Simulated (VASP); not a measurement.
# Which axis? Three views of LaOF

LaOF, tetragonal, space group P4/nmm (No. 129), a = 4.001 Å and c = 5.715 Å. Cell and atoms were relaxed with LDA in VASP.

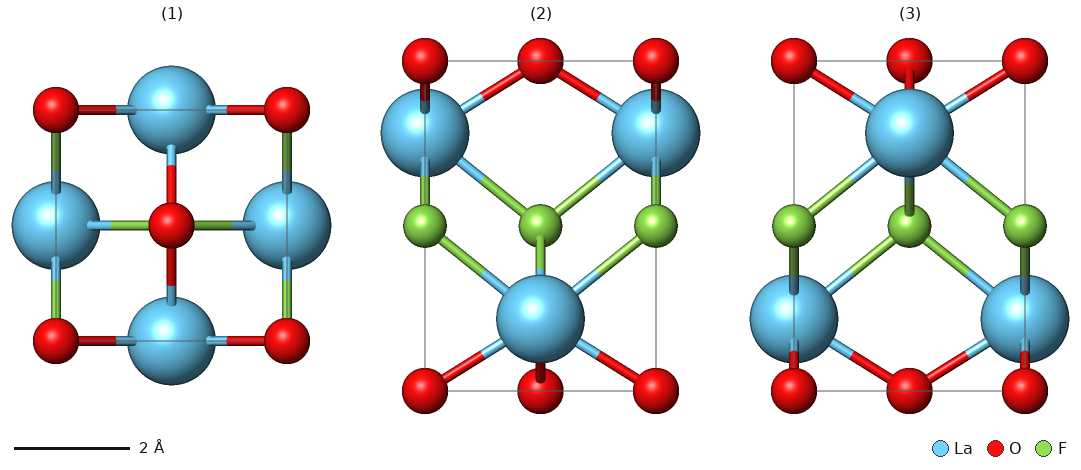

## Read from the plot

1. Which panel looks down c?

## Answers

1. Panel (1). Down c the outline of a tetragonal cell is a square, 4.00 Å on a side. The other two show rectangles of 4.00 by 5.72 Å.

Atoms that lie behind one another merge in such a view: the 19 balls drawn show at 12 places down a, 12 places down b and 9 places down c.

The relaxed cell's volume is 6.0 % smaller than the measured one.

The run (VASP, cell relaxation, LDA, LaOF, 6 atoms, k-mesh 6×6×4, cutoff 560 eV) took 84 s on 2 MPI ranks of Intel Xeon 6975P-C (Granite Rapids), shared host.
